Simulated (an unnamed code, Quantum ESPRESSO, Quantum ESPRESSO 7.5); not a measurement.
**Tuning the work function of W(100)**

Which overlayers raise and which lower the work function of W(100), and does electronegativity predict it?

Method: plane-wave DFT, PBE, GBRV ultrasoft pseudopotentials (geometry by the unnamed code with PAW datasets; geometry under PBE), in Quantum ESPRESSO 7.5.

The experiments to compare with:

“Anisotropic work function of elemental crystals” (2019, arxiv:1902.07811) quotes from earlier work for W (clean (100) face, which reconstructs): work function (clean (100) face, which reconstructs) 4.65 eV.

## Step 1: The structure

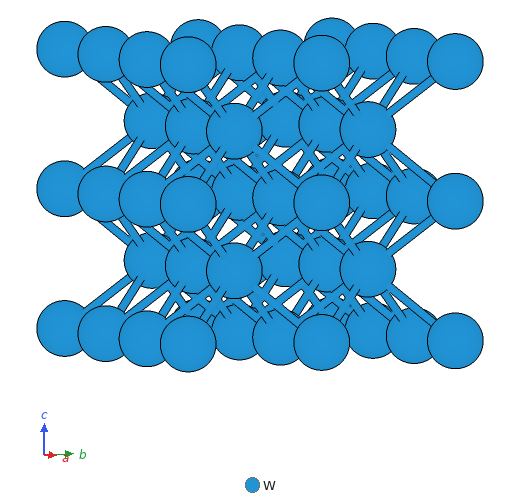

Start, viewed from the side, with the c axis up; tungsten blue. 3×2×1 cells are drawn. Some periodic images of atoms are drawn too.

The cell holds 5 atoms: 5 W. Cell: a = 3.160 Å, b = 3.160 Å, c = 22.320 Å, α = 90.0°, β = 90.0°, γ = 90.0°. It derives from W. Vacuum lies along c.

This is the clean slab. Each overlayer is one atom a surface cell, set on the hollow site and held there by symmetry.

## Step 2: Relaxation with the unnamed code, clean face

A relaxation in the unnamed code fixes the structure of this slab for the runs on it.

input.yaml

```yaml
crystal:
  lattice:
    - [3.16, 0.0, 0.0]
    - [0.0, 3.16, 0.0]
    - [0.0, 0.0, 22.32]
  atoms:
    - { symbol: W, position: [0.0, 0.0, 0.3584229391] }
    - { symbol: W, position: [0.5, 0.5, 0.4292114695] }
    - { symbol: W, position: [0.0, 0.0, 0.5] }
    - { symbol: W, position: [0.5, 0.5, 0.5707885305] }
    - { symbol: W, position: [0.0, 0.0, 0.6415770609] }
kpoints:
  mp_grid: { grid: [8, 8, 1] }
hamiltonian:
  xc: pbe
scf:
  occupations: { method: fermi_dirac, width: 0.1 }
  convergence: { dr2_threshold: 1.0e-08 }
efield:
  axis: 3
  dipole_correction: true
  ramp_position: 0.97
  ramp_width: 0.04
relax:
  f_tol: 0.01
  constraints: [{ sites: [0, 1, 2] }]
output:
  write_potential: true
  write_density: true
  volumetric_format: npy
```

Run with:

```console
dft run input.yaml --threads 4 --pin off --max-ram 8192MiB --backend cpu --events-out ev --progress --plain --runs-dir out
```

Numbers of over 12 decimals in the logs are rounded to 6 here.

Output:

```text
Engine: dft, aarch64-unknown-linux-gnu
Pseudopotentials: kind: paw
Pseudopotential: W, paw, valence charge 14, recommended cutoff 420 eV (normal), W.paw
Functional definition: PBE
  parameter kappa = 0.804
  parameter beta = 0.066725
  exchange = pbe_x(kappa = kappa, mu = beta*pi^2/3)
  correlation = pbe_c(beta = beta)
Crystal: 5 atoms, lattice volume = 222.879 Å³
Basis set: ecut = 420 eV, 4363 PW (Γ), exchange–correlation on 48×48×300 points (8 copies of the dense FFT grid, shifted against one another)
Bands: 42, of which v1, the nominal top of the filled ones, is band 35 counted from 1 (34 counted from 0)
Symmetry: 8 space group operations
k-points: 15 of 64
Non-local potential: W, projectors of the file, l = 0: 3, l = 1: 2, l = 2: 2, l = 3: 1
PAW form: soft (Blöchl's): semilocal exchange-correlation on the pseudo side does not see the compensation charge
PAW one-centre angular grid: W, 590 points (default); XC on 64 Gauss nodes
Initial density: superposition of atomic densities (neutral atoms: chi_scale 0, normalization atom), corrected by the library's trained network
Initial wavefunctions: pseudopotential atomic-orbital guess
Functional: x = pbe(κ = 0.804, μ = 0.219515), c = pbe(β = 0.066725)
SCF iter   1: F=—  HF=-51918.967712 eV  |F-HF|=—  |Δ(HF+E_count)|=         —  Δρ=5.97e-3  dr2=2.28e-1  ethr=1.77e-3  p=-0.000 e·Å  D=-3.01e-4 V/Å  ΔV_dip=0.01 eV  dr2_dipole=9.69e-5  V_vac-E_F(+/−)=4.37/4.36 eV  ⟨swp⟩=8.8  Hψ=3023  notcnv=0
efield: sawtooth ramp at fractional position 0.9700 (set: `efield.ramp_position`, or a place that a band, a saddle search or an elastic batch's reference lends), width 0.0400; the density the first Hamiltonian is built on has a dipole p = -0.000 e·Å; the dipole correction subtracts the counter field D = -3.01e-4 V/Å, which shifts the + side's vacuum level by +0.01 eV against the − side's; the planar-averaged density in the ramp window peaks in size at 3.7e-5 e/Å³
preconditioner: auto → LDOS  [metal: Δε(μ)=0.043 eV  Ē_g=4.220 eV  σ=0.100 eV  W_gap=0.11  n_scr=42 (ndim 8)  ℏωp=13.6 eV  f_vac=0.545  D(μ)=5.77/eV (n_scr^D=42)  β→1.0]
SCF iter   2: F=—  HF=-51918.953591 eV  |F-HF|=—  |Δ(HF+E_count)|=   1.41e-2  Δρ=4.39e-3  dr2=9.96e-2  ethr=3.26e-4  p=-0.000 e·Å  D=-2.19e-5 V/Å  ΔV_dip=0.00 eV  dr2_dipole=1.46e-7  V_vac-E_F(+/−)=4.27/4.27 eV  ⟨swp⟩=2.3  Hψ=1086  notcnv=0
SCF iter   3: F=—  HF=-51918.943166 eV  |F-HF|=—  |Δ(HF+E_count)|=   1.04e-2  Δρ=1.14e-3  dr2=6.73e-3  ethr=1.42e-4  p=-0.000 e·Å  D=-2.98e-5 V/Å  ΔV_dip=0.00 eV  dr2_dipole=6.54e-8  V_vac-E_F(+/−)=4.27/4.27 eV  ⟨swp⟩=2.0  Hψ=951  notcnv=0
SCF iter   4: F=—  HF=-51918.942995 eV  |F-HF|=—  |Δ(HF+E_count)|=   1.71e-4  Δρ=2.95e-4  dr2=2.90e-4  ethr=9.61e-6  p=-0.000 e·Å  D=-6.69e-6 V/Å  ΔV_dip=0.00 eV  dr2_dipole=1.84e-8  V_vac-E_F(+/−)=4.25/4.25 eV  ⟨swp⟩=2.5  Hψ=858  notcnv=0
SCF iter   5: F=—  HF=-51918.943058 eV  |F-HF|=—  |Δ(HF+E_count)|=   6.35e-5  Δρ=1.16e-4  dr2=3.08e-5  ethr=4.14e-7  p=-0.000 e·Å  D=-1.47e-6 V/Å  ΔV_dip=0.00 eV  dr2_dipole=9.89e-9  V_vac-E_F(+/−)=4.24/4.24 eV  ⟨swp⟩=3.1  Hψ=1109  notcnv=0
SCF iter   6: F=—  HF=-51918.943087 eV  |F-HF|=—  |Δ(HF+E_count)|=   2.87e-5  Δρ=3.43e-5  dr2=2.79e-6  ethr=4.40e-8  p=-0.000 e·Å  D=-7.82e-7 V/Å  ΔV_dip=0.00 eV  dr2_dipole=5.58e-11  V_vac-E_F(+/−)=4.24/4.24 eV  ⟨swp⟩=2.9  Hψ=1190  notcnv=0
SCF iter   7: F=—  HF=-51918.943164 eV  |F-HF|=—  |Δ(HF+E_count)|=   7.64e-5  Δρ=9.06e-6  dr2=1.28e-7  ethr=3.99e-9  p=0.000 e·Å  D=4.25e-8 V/Å  ΔV_dip=-0.00 eV  dr2_dipole=1.29e-10  V_vac-E_F(+/−)=4.24/4.24 eV  ⟨swp⟩=2.7  Hψ=1114  notcnv=0
SCF iter   8: F=—  HF=-51918.943164 eV  |F-HF|=—  |Δ(HF+E_count)|=   5.67e-7  Δρ=2.27e-6  dr2=2.04e-8  ethr=1.84e-10  p=0.000 e·Å  D=8.16e-7 V/Å  ΔV_dip=-0.00 eV  dr2_dipole=5.87e-12  V_vac-E_F(+/−)=4.24/4.24 eV  ⟨swp⟩=3.3  Hψ=1320  notcnv=0
SCF iter   9: F=-51918.943164 eV  HF=-51918.943164 eV  |F-HF|=1.69e-9  |Δ(HF+E_count)|=   2.36e-8  Δρ=6.82e-7  dr2=2.53e-9  ethr=1.43e-11  p=0.000 e·Å  D=1.11e-6 V/Å  ΔV_dip=-0.00 eV  dr2_dipole=2.55e-14  V_vac-E_F(+/−)=4.24/4.24 eV  ⟨swp⟩=11.2  Hψ=4728  notcnv=0
SCF 1 converged in 9 iterations: F = -51918.943164 eV  dr2 = 2.53e-9
  greatest PAW one-centre occupation: 1.000 electrons in one spin orbital (limit 2), on the W atom at site 0 (counted from 0), in its partial waves of l = 0
relax step   1: F+E_penalty+E_count = -51918.94316410 eV  Δ(F+E_penalty+E_count) = +0.000e0 eV  max|allowed force component| = 1.640e0 eV/Å  Δτ_max = 0.0000 Å  (9 SCF iters, accepted)
Initial density: handed on by an earlier stage of this run
Initial wavefunctions: those handed on with the density
SCF iter   1: F=—  HF=-51918.970681 eV  |F-HF|=—  |Δ(HF+E_count)|=         —  Δρ=1.35e-2  dr2=2.92e0  ethr=3.10e-3  p=0.000 e·Å  D=1.11e-6 V/Å  ΔV_dip=-0.00 eV  dr2_dipole=8.92e-1  V_vac-E_F(+/−)=4.28/4.28 eV  ⟨swp⟩=6.3  Hψ=1914  notcnv=0
efield: sawtooth ramp at fractional position 0.9700 (set: `efield.ramp_position`, or a place that a band, a saddle search or an elastic batch's reference lends), width 0.0400; the density the first Hamiltonian is built on has a dipole p = 0.000 e·Å; the dipole correction subtracts the counter field D = 1.11e-6 V/Å, which shifts the + side's vacuum level by -0.00 eV against the − side's; the planar-averaged density in the ramp window peaks in size at 1.5e-6 e/Å³
preconditioner: auto → LDOS  [metal: Δε(μ)=0.024 eV  Ē_g=4.376 eV  σ=0.100 eV  W_gap=0.06  n_scr=42 (ndim 8)  ℏωp=13.6 eV  f_vac=0.554  D(μ)=5.15/eV (n_scr^D=26)  β→1.0]
SCF iter   2: F=—  HF=-51918.878317 eV  |F-HF|=—  |Δ(HF+E_count)|=   9.24e-2  Δρ=4.91e-3  dr2=2.13e-1  ethr=3.10e-3  p=0.013 e·Å  D=1.06e-2 V/Å  ΔV_dip=-0.24 eV  dr2_dipole=4.13e-3  V_vac-E_F(+/−)=3.98/4.22 eV  ⟨swp⟩=2.3  Hψ=972  notcnv=0
SCF iter   3: F=—  HF=-51918.858793 eV  |F-HF|=—  |Δ(HF+E_count)|=   1.95e-2  Δρ=2.01e-3  dr2=4.55e-2  ethr=3.04e-4  p=0.003 e·Å  D=2.62e-3 V/Å  ΔV_dip=-0.06 eV  dr2_dipole=3.04e-3  V_vac-E_F(+/−)=4.18/4.24 eV  ⟨swp⟩=2.8  Hψ=1114  notcnv=0
SCF iter   4: F=—  HF=-51918.854648 eV  |F-HF|=—  |Δ(HF+E_count)|=   4.15e-3  Δρ=4.39e-4  dr2=2.18e-3  ethr=6.50e-5  p=0.005 e·Å  D=4.20e-3 V/Å  ΔV_dip=-0.09 eV  dr2_dipole=4.38e-4  V_vac-E_F(+/−)=4.14/4.24 eV  ⟨swp⟩=2.1  Hψ=840  notcnv=0
SCF iter   5: F=—  HF=-51918.854579 eV  |F-HF|=—  |Δ(HF+E_count)|=   6.95e-5  Δρ=1.66e-4  dr2=1.19e-4  ethr=3.11e-6  p=0.006 e·Å  D=4.59e-3 V/Å  ΔV_dip=-0.10 eV  dr2_dipole=6.97e-7  V_vac-E_F(+/−)=4.13/4.24 eV  ⟨swp⟩=2.1  Hψ=959  notcnv=0
[...]
SCF iter   3: F=—  HF=-51919.063979 eV  |F-HF|=—  |Δ(HF+E_count)|=   6.59e-3  Δρ=1.55e-3  dr2=2.26e-2  ethr=9.44e-5  p=0.008 e·Å  D=6.61e-3 V/Å  ΔV_dip=-0.15 eV  dr2_dipole=2.26e-4  V_vac-E_F(+/−)=4.11/4.25 eV  ⟨swp⟩=2.9  Hψ=1187  notcnv=0
SCF iter   4: F=—  HF=-51919.061555 eV  |F-HF|=—  |Δ(HF+E_count)|=   2.42e-3  Δρ=4.38e-4  dr2=1.69e-3  ethr=3.24e-5  p=0.007 e·Å  D=5.94e-3 V/Å  ΔV_dip=-0.13 eV  dr2_dipole=1.28e-5  V_vac-E_F(+/−)=4.12/4.25 eV  ⟨swp⟩=1.9  Hψ=774  notcnv=0
SCF iter   5: F=—  HF=-51919.061398 eV  |F-HF|=—  |Δ(HF+E_count)|=   1.58e-4  Δρ=1.12e-4  dr2=6.46e-5  ethr=2.42e-6  p=0.007 e·Å  D=5.60e-3 V/Å  ΔV_dip=-0.12 eV  dr2_dipole=2.22e-7  V_vac-E_F(+/−)=4.13/4.25 eV  ⟨swp⟩=2.0  Hψ=976  notcnv=0
SCF iter   6: F=—  HF=-51919.061381 eV  |F-HF|=—  |Δ(HF+E_count)|=   1.68e-5  Δρ=3.87e-5  dr2=4.74e-6  ethr=9.23e-8  p=0.007 e·Å  D=5.57e-3 V/Å  ΔV_dip=-0.12 eV  dr2_dipole=1.85e-7  V_vac-E_F(+/−)=4.13/4.25 eV  ⟨swp⟩=2.1  Hψ=947  notcnv=0
SCF iter   7: F=—  HF=-51919.061458 eV  |F-HF|=—  |Δ(HF+E_count)|=   7.70e-5  Δρ=1.28e-5  dr2=7.73e-7  ethr=6.77e-9  p=0.007 e·Å  D=5.57e-3 V/Å  ΔV_dip=-0.12 eV  dr2_dipole=6.41e-8  V_vac-E_F(+/−)=4.13/4.25 eV  ⟨swp⟩=2.9  Hψ=1098  notcnv=0
SCF iter   8: F=—  HF=-51919.061458 eV  |F-HF|=—  |Δ(HF+E_count)|=   1.18e-7  Δρ=2.81e-6  dr2=2.59e-8  ethr=1.10e-9  p=0.007 e·Å  D=5.59e-3 V/Å  ΔV_dip=-0.12 eV  dr2_dipole=2.08e-9  V_vac-E_F(+/−)=4.13/4.25 eV  ⟨swp⟩=2.5  Hψ=970  notcnv=0
SCF iter   9: F=-51919.061458 eV  HF=-51919.061458 eV  |F-HF|=2.73e-9  |Δ(HF+E_count)|=   9.56e-8  Δρ=1.16e-6  dr2=6.86e-9  ethr=1.43e-11  p=0.007 e·Å  D=5.60e-3 V/Å  ΔV_dip=-0.12 eV  dr2_dipole=4.14e-10  V_vac-E_F(+/−)=4.13/4.25 eV  ⟨swp⟩=11.5  Hψ=4912  notcnv=0
SCF 3 converged in 9 iterations: F = -51919.061458 eV  dr2 = 6.86e-9
relax step   3: F+E_penalty+E_count = -51919.06145800 eV  Δ(F+E_penalty+E_count) = -1.183e-1 eV  max|allowed force component| = 1.300e-1 eV/Å  Δτ_max = 0.0954 Å  (9 SCF iters, accepted)
[...]
relax step   4: F+E_penalty+E_count = -51919.06214548 eV  Δ(F+E_penalty+E_count) = -6.875e-4 eV  max|allowed force component| = 1.302e-2 eV/Å  Δτ_max = 0.0104 Å  (7 SCF iters, accepted)
SCF iter   1: F=—  HF=-51919.062143 eV  |F-HF|=—  |Δ(HF+E_count)|=         —  Δρ=2.45e-4  dr2=9.69e-4  ethr=3.20e-6  p=0.007 e·Å  D=5.40e-3 V/Å  ΔV_dip=-0.12 eV  dr2_dipole=2.93e-4  V_vac-E_F(+/−)=4.13/4.25 eV  ⟨swp⟩=2.0  Hψ=1074  notcnv=0
efield: sawtooth ramp at fractional position 0.9700 (set: `efield.ramp_position`, or a place that a band, a saddle search or an elastic batch's reference lends), width 0.0400; the density the first Hamiltonian is built on has a dipole p = 0.007 e·Å; the dipole correction subtracts the counter field D = 5.40e-3 V/Å, which shifts the + side's vacuum level by -0.12 eV against the − side's; the planar-averaged density in the ramp window peaks in size at 2.2e-6 e/Å³
preconditioner: auto → LDOS  [metal: Δε(μ)=0.031 eV  Ē_g=4.266 eV  σ=0.100 eV  W_gap=0.08  n_scr=42 (ndim 8)  ℏωp=13.6 eV  f_vac=0.548  D(μ)=5.41/eV (n_scr^D=34)  β→1.0]
SCF iter   2: F=—  HF=-51919.062118 eV  |F-HF|=—  |Δ(HF+E_count)|=   2.53e-5  Δρ=1.15e-4  dr2=1.50e-4  ethr=1.38e-6  p=0.007 e·Å  D=5.51e-3 V/Å  ΔV_dip=-0.12 eV  dr2_dipole=4.96e-6  V_vac-E_F(+/−)=4.13/4.25 eV  ⟨swp⟩=1.3  Hψ=759  notcnv=0
SCF iter   3: F=—  HF=-51919.062109 eV  |F-HF|=—  |Δ(HF+E_count)|=   8.06e-6  Δρ=6.50e-5  dr2=3.79e-5  ethr=2.14e-7  p=0.007 e·Å  D=5.44e-3 V/Å  ΔV_dip=-0.12 eV  dr2_dipole=1.69e-6  V_vac-E_F(+/−)=4.13/4.25 eV  ⟨swp⟩=2.5  Hψ=965  notcnv=0
SCF iter   4: F=—  HF=-51919.062081 eV  |F-HF|=—  |Δ(HF+E_count)|=   2.81e-5  Δρ=1.19e-5  dr2=1.41e-6  ethr=5.41e-8  p=0.007 e·Å  D=5.44e-3 V/Å  ΔV_dip=-0.12 eV  dr2_dipole=8.53e-8  V_vac-E_F(+/−)=4.13/4.25 eV  ⟨swp⟩=2.0  Hψ=838  notcnv=0
SCF iter   5: F=—  HF=-51919.062158 eV  |F-HF|=—  |Δ(HF+E_count)|=   7.68e-5  Δρ=4.97e-6  dr2=1.76e-7  ethr=2.02e-9  p=0.007 e·Å  D=5.43e-3 V/Å  ΔV_dip=-0.12 eV  dr2_dipole=1.50e-9  V_vac-E_F(+/−)=4.13/4.25 eV  ⟨swp⟩=2.0  Hψ=886  notcnv=0
SCF iter   6: F=-51919.062158 eV  HF=-51919.062158 eV  |F-HF|=2.23e-9  |Δ(HF+E_count)|=   1.13e-9  Δρ=1.16e-6  dr2=1.00e-8  ethr=1.43e-11  p=0.007 e·Å  D=5.42e-3 V/Å  ΔV_dip=-0.12 eV  dr2_dipole=4.09e-13  V_vac-E_F(+/−)=4.13/4.25 eV  ⟨swp⟩=10.3  Hψ=5298  notcnv=0
SCF 5 converged in 6 iterations: F = -51919.062158 eV  dr2 = 1.00e-8
relax step   5: F+E_penalty+E_count = -51919.06215811 eV  Δ(F+E_penalty+E_count) = -1.263e-5 eV  max|allowed force component| = 8.424e-3 eV/Å  Δτ_max = 0.0027 Å  (6 SCF iters, accepted)
NSCF: frozen V_eff on 15 k-points
the band table was solved once a step of the walk had ended and its energy, with any forces and stress, was formed, with the checks that follow a solve (3035 applications of the Hamiltonian). They found nothing against the state; the energy, forces and stress were not computed again (output.eigenvalues in the input reference)
WARN: The output density's exchange-correlation potential varies sharply where the density is thin. Do not read a vacuum level from v_tot or v_xc, or from such a field of the output density. On a cell that repeats whose density bears no net charge and no dipole along the vacuum's axis use v_es (v_loc + v_h of the components); under efield.dipole_correction with no amplitude use v_es + v_field, which holds any externa [...]
SCF converged after 6 iterations
Free energy (F): -51919.062158 eV
Harris-Foulkes:  -51919.062158 eV  (|F-HF|=2.23e-9)
Internal energy: -51918.887272 eV  (E = F + TS)
E sigma→0 (E₀):  -51918.974715 eV
Entropy (-TS):   -0.174886 eV (-34.977 meV/atom)
Fermi energy:    5.419683 eV
Dipole field:    D = 0.005417 V/Å  (p = 0.006672 e·Å, saw-weighted, corrected)
Work function:   Φ+ = 4.1293 eV   Φ− = 4.2502 eV
Levels:          The Fermi level and band energies are counted from a zero that moves with the ramp; work functions are not
--- Per-component energies (eV) ---
  E_band       = -1590.509604
  E_kinetic    = 2239.413677
  E_local      = -72909.549951  (includes V_loc(G=0)·N_el)
  E_nonlocal   = 8.083849
  E_hartree    = 35440.654903
  E_xc         = -1327.478634
  E_vxc        = -1184.435842  (∫ρ·V_xc dr)
  E_paw        = -42812.979700  (= ΣΔE_a)
  E_vpaw       = -625.251947  (= ΣTr[D̂ρ^β])
  E_aug_tail   = -0.000289  (compensation charges beyond the density's cutoff)
  E_efield     = 0.000018  (sawtooth field / dipole correction)
  E_vefield    = -0.082815  (∫n·V_field dr)
  E_ewald      = 27442.968854
  E_smearing   = -0.174886  (= −TS)
  E_closure    = 0.000000  (closes the sum)
  Σ components = -51919.062158   (vs F -51919.062158, Δ=0.00e0)
--- Forces (eV/Å), atoms counted from 1 ---
  atom   1  W      0.00000000     0.00000000     1.18368980
  atom   2  W     -0.00000000     0.00000000    -1.15017408
  atom   3  W      0.00000000     0.00000000    -0.04309444
  atom   4  W      0.00000000     0.00000000     0.00842444
  atom   5  W     -0.00000000     0.00000000     0.00105672
  max |Σ_I F_I| component: 9.76e-5 eV/Å
--- Band table (eV; the first three rows and the last of 15) ---
  k-point 0: bands = [... 31 lower, 4.7572, 4.7572, 5.0555, 5.1875, 5.3475, 5.5082, 5.5173, 5.5173, ... 3 higher]
  k-point 1: bands = [... 31 lower, 4.6935, 4.8231, 4.8263, 4.9684, 5.3720, 5.6404, 6.2820, 6.3411, ... 3 higher]
  k-point 2: bands = [... 31 lower, 4.2402, 4.3303, 4.6266, 4.6976, 6.0738, 6.1259, 6.1938, 6.5195, ... 3 higher]
  k-point 14: bands = [... 31 lower, 4.4713, 4.4713, 7.1830, 7.1830, 7.2441, 7.3804, 7.7968, 7.7968, ... 3 higher]
--- Relaxed structure (5 steps of the walk, 4 accepted, 0 SCFs on fresh bases) ---
  F+E_penalty+E_count = -51919.06215811 eV   max|allowed force component| = 8.424e-3 eV/Å
  atoms:
    - { symbol: W, position: [0.0, 0.0, 0.3584229391] }
    - { symbol: W, position: [0.500000, 0.500000, 0.429211] }
    - { symbol: W, position: [0.0, 0.0, 0.500000] }
    - { symbol: W, position: [0.500000, 0.500000, 0.573668] }
    - { symbol: W, position: [0, 0.0, 0.637647] }
```

Run time: 13 s. Hardware: 4 threads of Arm Neoverse V2, shared host; peak memory 0.54 GiB; 49 s of CPU time.

Step by step:

```csv
step,energy less that of the first step (eV),largest force component (eV/Å)
1,0.0000,1.6397
2,0.0885,2.4132
3,-0.1183,0.1300
4,-0.1190,0.0130
5,-0.1190,0.0084
```

Relaxation step 2 was tried and not accepted.

Forces are held to the 8 operations that the run works with; a distortion that breaks them can't arise in this run.

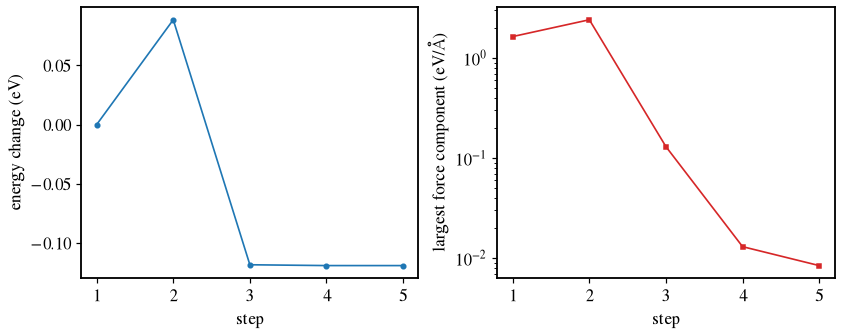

Energy and largest force along the relaxation.

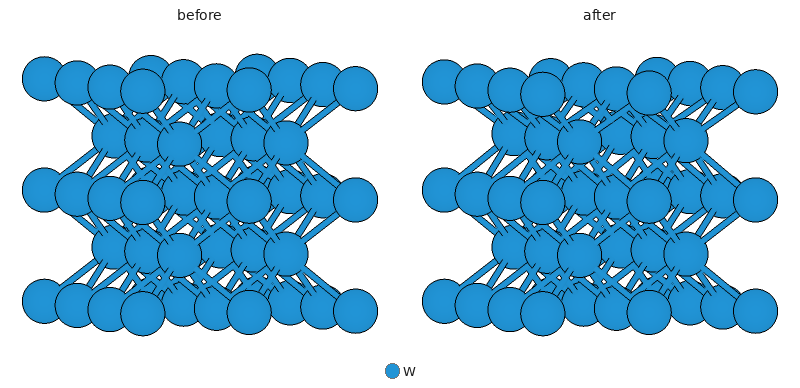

The structure before and after the relaxation, drawn at the same scale.

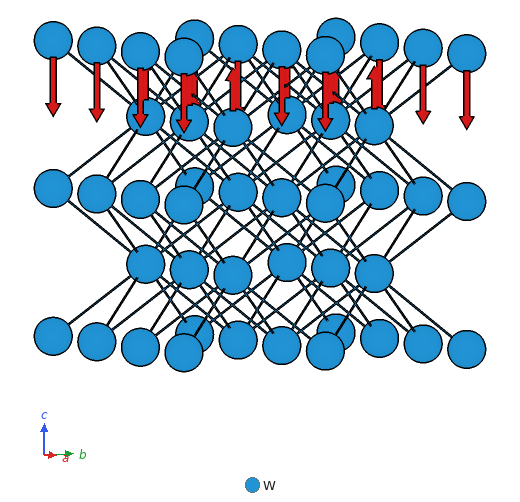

Displacements in the relaxation, exaggerated; the longest in the cell stands for 0.09 Å. 3×2×1 cells are drawn. Some periodic images of atoms are drawn too.

The atoms that moved most (Å):

```csv
atom,dx,dy,dz,length
W5,0.000,0.000,-0.088,0.088
W4,0.000,0.000,0.064,0.064
```

Final coordinates:

```xyz
5
Lattice="3.1600 0.0000 0.0000 0.0000 3.1600 0.0000 0.0000 0.0000 22.3200" Properties=species:S:1:pos:R:3
W     0.0000    0.0000    8.0000
W     1.5800    1.5800    9.5800
W     0.0000    0.0000   11.1600
W     1.5800    1.5800   12.8043
W     0.0000    0.0000   14.2323
```

The relaxation lowers the energy by 24 meV an atom. Held were the atoms numbered 1, 2 and 3; the forces quoted are those on the free ones.

This step gave:

| Item | Value |
| --- | --- |
| free energy | -51919.0622 eV |
| energy at zero smearing | -51918.9747 eV |
| smearing term TS | 0.1749 eV |
| Fermi energy | 5.420 eV |
| symmetry operations | 8 |
| work function of the upper face | 4.129 eV |
| work function of the lower face | 4.250 eV |
| dipole along the normal | 0.006672 e·Å |

(Part 1 of 7 ends here.)

[Logs are printed without paths, hosts, clocks, repeated set-up lines and the standing remarks that a program may print on its own settings, such as how far it seeks lower states.]

[Hosts, paths, dates, database ids (printed as entryN), source tags and the programs' standing remarks are cut or masked in the printed files.]

[Maps of the electrostatic potential energy from the unnamed code leave out the sawtooth potential of an applied field or a dipole correction, so their vacuum need not be flat; planar profiles and work functions include it.]
